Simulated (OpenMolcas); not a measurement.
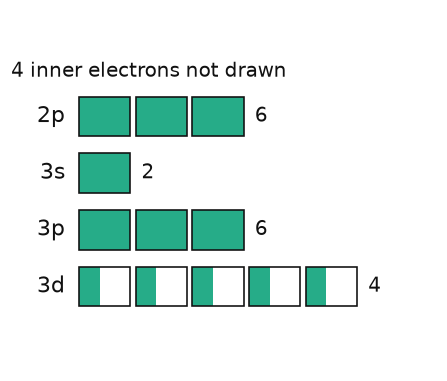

Figure 1. The outer shells of the leading configuration of the lowest level: a box for each of the 2l + 1 orbitals, shaded by the share of the shell that is filled, with the electron count at the right.

## Mn³⁺: multiconfigurational calculation (part 1 of 2)

- system: Mn³⁺, among 3 point charges of −2 e at 1.92 Å, trigonal planar (D3h), whose field is part of the energies.
- method: state-averaged CASSCF, active space 4 electrons in the shell 3d, basis ANO-RCC-VDZP, DKH2 scalar Hamiltonian, spin-orbit coupling by RASSI with atomic mean-field integrals (OpenMolcas)

### Output (extracts)
```
--- SEWARD ---
Basis set label: MN.ANO-RCC...5S4P2D1F.

      Electronic valence basis set:
      ------------------
      Associated Effective Charge  25.000000 au
      Associated Actual Charge     25.000000 au
      Nuclear Model: Point charge

      Shell  nPrim  nBasis  Cartesian Spherical Contaminant
         s      21       5        X
         p      15       4        X
         d      10       2                 X
         f       6       1                 X
                  Relativistic Douglas-Kroll-Hess integrals:
                    - DKH order of Hamiltonian: 2
                    - DKH order of Properties : 0
                  Atomic mean-field integrals
--- RASSCF ---
Wave function specifications:
      -----------------------------

      Number of closed shell electrons          18
      Number of electrons in active shells       4
      Max number of holes in RAS1 space          0
      Max nr of electrons in RAS3 space          0
      Number of inactive orbitals                9
      Number of active orbitals                  5
      Number of secondary orbitals              20
      Spin quantum number                      2.0
      State symmetry                             1
Orbital specifications:
      -----------------------

      Symmetry species                           1
                                                 a
      Frozen orbitals                            0
      Inactive orbitals                          9
      Active orbitals                            5
      RAS1 orbitals                              0
      RAS2 orbitals                              5
      RAS3 orbitals                              0
      Secondary orbitals                        20
      Deleted orbitals                           0
      Number of basis functions                 34
      Number of CSFs                             5
      Number of root(s) required                 5
      Iter CI   SX   CI       RASSCF       Energy    max ROT     max BLB   max BLB  Level Ln srch  Step   QN
          iter iter root      energy       change     param      element    value   shift minimum  type update
 Nr of preliminary CI iterations:   1
      Total energies have been shifted. Add                -1000.00 au
        1   1    8    0  -160.18595053    0.00E+00  -1.84E-01*   7  20 1 -3.47E-01*  0.00   0.00    SX    NO
        2   1    8    0  -160.34560616   -1.60E-01* -6.76E-02    9  22 1  2.35E-01*  0.23   0.00    SX    NO
        3   1    8    0  -160.36782298   -2.22E-02* -3.32E-02    7  20 1 -7.97E-02*  0.09   0.00    SX    NO
        4   1    7    0  -160.37151976   -3.70E-03* -1.83E-02    9  22 1  4.55E-02*  0.16   0.00    SX    NO
        5   1    7    0  -160.37267049   -1.15E-03* -6.48E-03    7  20 1 -2.32E-02*  0.12   0.66    QN   YES
        6   1    5    0  -160.37310359   -4.33E-04*  3.92E-04    8  21 1 -5.96E-04*  0.14   1.02    QN   YES
        7   1    5    0  -160.37310386   -2.67E-07*  1.43E-04   12  16 1  9.50E-05   0.14   0.82    QN   YES
        8   1    4    0  -160.37310388   -2.57E-08* -1.01E-05    9  22 1  1.88E-05   0.14   0.96    QN   YES
        9   1    3    0  -160.37310388   -5.26E-10  -2.42E-06    7  14 1  5.65E-06   0.14   1.16    QN   YES
      Convergence after  9 iterations
       10   1    3    0  -160.37310388   -3.23E-11  -2.42E-06    8  10 1 -5.96E-07   0.14   1.16    QN   YES
      Natural orbitals and occupation numbers for root  1
      sym 1:   0.000000   1.000000   1.000000   1.000000   1.000000
      Natural orbitals and occupation numbers for root  2
      sym 1:  -0.000000   1.000000   1.000000   1.000000   1.000000
      Natural orbitals and occupation numbers for root  3
      sym 1:   1.000000   0.000000   1.000000   1.000000   1.000000
::    RASSCF root number  1 Total energy:  -1160.39660079
::    RASSCF root number  2 Total energy:  -1160.39660079
::    RASSCF root number  3 Total energy:  -1160.36036809
::    RASSCF root number  4 Total energy:  -1160.36036809
::    RASSCF root number  5 Total energy:  -1160.35158166
--- RASSCF ---
Wave function specifications:
      -----------------------------

      Number of closed shell electrons          18
      Number of electrons in active shells       4
      Max number of holes in RAS1 space          0
      Max nr of electrons in RAS3 space          0
      Number of inactive orbitals                9
      Number of active orbitals                  5
      Number of secondary orbitals              20
      Spin quantum number                      1.0
      State symmetry                             1
Orbital specifications:
      -----------------------

      Symmetry species                           1
                                                 a
      Frozen orbitals                            0
      Inactive orbitals                          9
      Active orbitals                            5
      RAS1 orbitals                              0
      RAS2 orbitals                              5
      RAS3 orbitals                              0
      Secondary orbitals                        20
      Deleted orbitals                           0
      Number of basis functions                 34
      Number of CSFs                            45
      Number of root(s) required                45
      Iter CI   SX   CI       RASSCF       Energy    max ROT     max BLB   max BLB  Level Ln srch  Step   QN
          iter iter root      energy       change     param      element    value   shift minimum  type update
 Nr of preliminary CI iterations:   1
      Total energies have been shifted. Add                -1000.00 au
        1   1    7    0  -160.20978627    0.00E+00   1.74E-02   12  25 1 -1.69E-02*  0.12   0.00    SX    NO
        2   1    7    0  -160.21086503   -1.08E-03* -6.28E-03    8  21 1 -2.08E-02*  0.10   0.00    SX    NO
        3   1    7    0  -160.21102469   -1.60E-04* -4.30E-03    7  22 1  8.48E-03*  0.11   0.00    SX    NO
        4   1    7    0  -160.21107241   -4.77E-05* -2.51E-03    7  22 1 -5.28E-03*  0.10   0.00    SX    NO
        5   1    6    0  -160.21108734   -1.49E-05* -9.53E-04    7  22 1  2.91E-03*  0.11   0.64    QN   YES
        6   1    4    0  -160.21109450   -7.17E-06* -1.31E-05   12  25 1 -1.07E-05   0.11   1.01    QN   YES
        7   1    4    0  -160.21109450   -4.35E-10  -4.84E-06    9  20 1 -2.96E-06   0.11   0.91    QN   YES
      Convergence after  7 iterations
        8   1    4    0  -160.21109450   -2.27E-11  -4.84E-06    9  20 1 -5.70E-07   0.11   0.91    QN   YES
      Natural orbitals and occupation numbers for root  1
      sym 1:   0.791175   0.530030   1.357591   0.530029   0.791175
      Natural orbitals and occupation numbers for root  2
      sym 1:   0.791395   0.529789   1.357634   0.529788   0.791394
      Natural orbitals and occupation numbers for root  3
      sym 1:   0.980616   0.044413   1.019378   0.975037   0.980557
::    RASSCF root number  1 Total energy:  -1160.28492279
::    RASSCF root number  2 Total energy:  -1160.28487758
::    RASSCF root number  3 Total energy:  -1160.28414902
::    RASSCF root number  4 Total energy:  -1160.28414902
::    RASSCF root number  5 Total energy:  -1160.28381215
::    RASSCF root number  6 Total energy:  -1160.28381215
::    RASSCF root number  7 Total energy:  -1160.28356703
::    RASSCF root number  8 Total energy:  -1160.27916297
::    RASSCF root number  9 Total energy:  -1160.27916297
::    RASSCF root number 10 Total energy:  -1160.26676572
::    RASSCF root number 11 Total energy:  -1160.26627198
::    RASSCF root number 12 Total energy:  -1160.26627197
::    RASSCF root number 13 Total energy:  -1160.26161858
::    RASSCF root number 14 Total energy:  -1160.26153479
::    RASSCF root number 15 Total energy:  -1160.25920045
::    RASSCF root number 16 Total energy:  -1160.25920045
::    RASSCF root number 17 Total energy:  -1160.25261976
::    RASSCF root number 18 Total energy:  -1160.25261976
::    RASSCF root number 19 Total energy:  -1160.24908014
::    RASSCF root number 20 Total energy:  -1160.24797401
::    RASSCF root number 21 Total energy:  -1160.24797401
::    RASSCF root number 22 Total energy:  -1160.24394436
::    RASSCF root number 23 Total energy:  -1160.24039088
::    RASSCF root number 24 Total energy:  -1160.24039088
::    RASSCF root number 25 Total energy:  -1160.23956860
::    RASSCF root number 26 Total energy:  -1160.23956860
::    RASSCF root number 27 Total energy:  -1160.22967794
::    RASSCF root number 28 Total energy:  -1160.22967794
::    RASSCF root number 29 Total energy:  -1160.22699963
::    RASSCF root number 30 Total energy:  -1160.22690796
--- RASSCF ---
Wave function specifications:
      -----------------------------

      Number of closed shell electrons          18
      Number of electrons in active shells       4
      Max number of holes in RAS1 space          0
      Max nr of electrons in RAS3 space          0
      Number of inactive orbitals                9
      Number of active orbitals                  5
      Number of secondary orbitals              20
      Spin quantum number                      0.0
      State symmetry                             1
Orbital specifications:
      -----------------------

      Symmetry species                           1
                                                 a
      Frozen orbitals                            0
      Inactive orbitals                          9
      Active orbitals                            5
      RAS1 orbitals                              0
      RAS2 orbitals                              5
      RAS3 orbitals                              0
      Secondary orbitals                        20
      Deleted orbitals                           0
      Number of basis functions                 34
      Number of CSFs                            50
      Number of root(s) required                50
      Iter CI   SX   CI       RASSCF       Energy    max ROT     max BLB   max BLB  Level Ln srch  Step   QN
          iter iter root      energy       change     param      element    value   shift minimum  type update
 Nr of preliminary CI iterations:   1
      Total energies have been shifted. Add                -1000.00 au
        1   1    7    0  -160.13074708    0.00E+00  -5.34E-03   10  23 1 -5.61E-03*  0.10   0.00    SX    NO
        2   1    7    0  -160.13101500   -2.68E-04* -2.12E-03    9  20 1 -1.07E-02*  0.09   0.00    SX    NO
        3   1    7    0  -160.13105757   -4.26E-05* -1.42E-03    7  22 1  4.58E-03*  0.09   0.00    SX    NO
        4   1    6    0  -160.13107096   -1.34E-05* -8.35E-04    7  22 1 -2.90E-03*  0.09   0.00    SX    NO
        5   1    6    0  -160.13107541   -4.45E-06* -3.17E-04    7  22 1  1.65E-03*  0.09   0.63    QN   YES
        6   1    4    0  -160.13107770   -2.29E-06*  2.61E-06    3  22 1 -3.02E-06   0.09   1.00    QN   YES
        7   1    3    0  -160.13107770   -5.48E-11  -8.93E-07    8  21 1 -1.09E-06   0.09   0.97    QN   YES
      Convergence after  7 iterations
        8   1    3    0  -160.13107770   -2.50E-12  -8.93E-07    7  22 1 -1.35E-07   0.09   0.97    QN   YES
      Natural orbitals and occupation numbers for root  1
      sym 1:   1.223588   0.379009   1.223588   0.379009   0.794806
      Natural orbitals and occupation numbers for root  2
      sym 1:   1.296280   0.287521   0.996010   0.415418   1.004772
      Natural orbitals and occupation numbers for root  3
      sym 1:   1.296280   0.415857   0.287160   0.996010   1.004693
::    RASSCF root number  1 Total energy:  -1160.23922948
::    RASSCF root number  2 Total energy:  -1160.23752474
::    RASSCF root number  3 Total energy:  -1160.23752474
::    RASSCF root number  4 Total energy:  -1160.23268427
::    RASSCF root number  5 Total energy:  -1160.23268427
::    RASSCF root number  6 Total energy:  -1160.22640985
::    RASSCF root number  7 Total energy:  -1160.22639399
::    RASSCF root number  8 Total energy:  -1160.22216297
::    RASSCF root number  9 Total energy:  -1160.22216297
::    RASSCF root number 10 Total energy:  -1160.21499135
::    RASSCF root number 11 Total energy:  -1160.21009306
::    RASSCF root number 12 Total energy:  -1160.21009306
::    RASSCF root number 13 Total energy:  -1160.21001431
::    RASSCF root number 14 Total energy:  -1160.21001431
::    RASSCF root number 15 Total energy:  -1160.20878741
::    RASSCF root number 16 Total energy:  -1160.20876736
::    RASSCF root number 17 Total energy:  -1160.20676919
::    RASSCF root number 18 Total energy:  -1160.20676919
::    RASSCF root number 19 Total energy:  -1160.20186034
::    RASSCF root number 20 Total energy:  -1160.20186034
::    RASSCF root number 21 Total energy:  -1160.19281585
::    RASSCF root number 22 Total energy:  -1160.19281560
::    RASSCF root number 23 Total energy:  -1160.18801382
::    RASSCF root number 24 Total energy:  -1160.17235704
::    RASSCF root number 25 Total energy:  -1160.17235704
::    RASSCF root number 26 Total energy:  -1160.17184548
::    RASSCF root number 27 Total energy:  -1160.17184548
::    RASSCF root number 28 Total energy:  -1160.16017179
::    RASSCF root number 29 Total energy:  -1160.15581420
::    RASSCF root number 30 Total energy:  -1160.14382004
--- RASSI ---
SPIN-FREE ENERGIES:
  (Shifted by EMIN (a.u.) =      -1160.3966007906)

 SF State       Relative EMIN(au)   Rel lowest level(eV)    D:o, cm**(-1)      L_eff

     1             0.0000000000        0.0000000000              0.0000         2.0
     2             0.0000000028        0.0000000765              0.0006         2.0
     3             0.0362327032        0.9859420827           7952.1592         2.0
     4             0.0362327044        0.9859421138           7952.1594         2.0
     5             0.0450191314        1.2250329740           9880.5573         2.0
     6             0.1116780054        3.0389133388          24510.4891         4.6
     7             0.1117232067        3.0401433297          24520.4096         4.6
     8             0.1124517696        3.0599685368          24680.3107         4.7
     9             0.1124517724        3.0599686124          24680.3113         4.7
    10             0.1127886402        3.0691352527          24754.2452         4.7
    11             0.1127886402        3.0691352527          24754.2452         4.7
    12             0.1130337567        3.0758052136          24808.0421         4.7
    13             0.1174378181        3.1956458284          25774.6218         4.7
    14             0.1174378181        3.1956458284          25774.6218         4.7
    15             0.1298350729        3.5329923157          28495.5048         1.3
    16             0.1303288148        3.5464277184          28603.8686         2.4
    17             0.1303288158        3.5464277450          28603.8688         2.4
    18             0.1349822075        3.6730529846          29625.1702         3.4
    19             0.1350660019        3.6753331469          29643.5610         3.4
    20             0.1374003429        3.7388538013          30155.8896         3.1
    21             0.1374003435        3.7388538180          30155.8897         3.1
    22             0.1439810296        3.9179234088          31600.1834         5.0
    23             0.1439810296        3.9179234088          31600.1834         5.0
    24             0.1475206475        4.0142413180          32377.0397         3.6
    25             0.1486267775        4.0443406481          32619.8072         3.2
    26             0.1486267785        4.0443406770          32619.8074         3.2
    27             0.1526564306        4.1539930951          33504.2138         3.2
    28             0.1562099105        4.2506882087          34284.1125         3.0
    29             0.1562099112        4.2506882300          34284.1127         3.0
    30             0.1570321915        4.2730636150          34464.5823         4.0
    31             0.1570321925        4.2730636419          34464.5826         4.0
    51             0.1573713086        4.2822914614          34539.0099         5.9
    52             0.1590760470        4.3286797587          34913.1568         5.9
    53             0.1590760479        4.3286797829          34913.1570         5.9
    54             0.1639165167        4.4603956493          35975.5171         5.8
    55             0.1639165193        4.4603957188          35975.5176         5.8
    32             0.1669228489        4.5422021140          36635.3307         4.3
    33             0.1669228489        4.5422021140          36635.3307         4.3
    34             0.1696011597        4.6150826638          37223.1520         4.1
    35             0.1696928298        4.6175771339          37243.2713         4.1
Eigenvalues of complex Hamiltonian:
   -----------------------------------
  (Shifted by EMIN (a.u.) =      -1160.3966007906)

 SO State       Relative EMIN(au)   Rel lowest level(eV)    D:o, cm**(-1)     J-value

     1            -0.0019218882        0.0000000000              0.0000         1.5
     2            -0.0019215242        0.0000099039              0.0799         1.5
     3            -0.0010076888        0.0248766325            200.6436         2.1
     4            -0.0010076888        0.0248766326            200.6436         2.1
     5            -0.0000967519        0.0496644882            400.5711         2.3
     6            -0.0000967491        0.0496645647            400.5717         2.3
     7             0.0008112859        0.0743734557            599.8624         2.2
     8             0.0008113136        0.0743742093            599.8685         2.2
     9             0.0017166749        0.0990103451            798.5723         1.6
    10             0.0017166749        0.0990103451            798.5723         1.6
    11             0.0351362689        1.0084038250           8133.3254         1.9
    12             0.0351362688        1.0084038241           8133.3253         1.9
    13             0.0353500825        1.0142219915           8180.2520         2.2
    14             0.0357532223        1.0251919841           8268.7310         2.7
    15             0.0360194131        1.0324354035           8327.1531         2.7
    16             0.0360194142        1.0324354327           8327.1533         2.7
    17             0.0364805355        1.0449831829           8428.3578         2.5
    18             0.0364805355        1.0449831829           8428.3578         2.5
    19             0.0370431222        1.0602919462           8551.8313         2.2
    20             0.0370431221        1.0602919445           8551.8313         2.2
    21             0.0450712201        1.2787476191          10313.7951         2.6
    22             0.0450712201        1.2787476191          10313.7951         2.6
    23             0.0452120868        1.2825807974          10344.7118         3.2
    24             0.0452120867        1.2825807966          10344.7118         3.2
    25             0.0452576466        1.2838205444          10354.7110         3.4
    26             0.1096353829        3.0356279904          24483.9909         3.6
    27             0.1096353830        3.0356279935          24483.9910         3.6
    28             0.1106581472        3.0634588262          24708.4618         4.0
    29             0.1106581472        3.0634588264          24708.4618         4.0
    30             0.1112776173        3.0803154668          24844.4197         3.8
    31             0.1115323701        3.0872476435          24900.3315         3.8
    32             0.1115756376        3.0884250108          24909.8276         3.8
    33             0.1119495316        3.0985991862          24991.8879         4.7
    34             0.1121728840        3.1046769153          25040.9081         4.2
    35             0.1121728863        3.1046769760          25040.9086         4.2
    36             0.1122624042        3.1071128836          25060.5555         4.4
    37             0.1122624042        3.1071128841          25060.5555         4.4
    38             0.1134586066        3.1396632091          25323.0916         5.6
    39             0.1134831330        3.1403306059          25328.4745         5.5
    40             0.1134831330        3.1403306056          25328.4745         5.5
    41             0.1135061053        3.1409557137          25333.5163         3.9
```

(Continued in part 2.) Outcome of the run: converged.

Cost: the OpenMolcas run behind this needed 21 s on one thread of Arm Neoverse V2. Launch command: `OMP_NUM_THREADS=1 MOLCAS_MEM=1689 MOLCAS_PROJECT=a pymolcas a.inp > a.log`. The host was shared with other jobs.
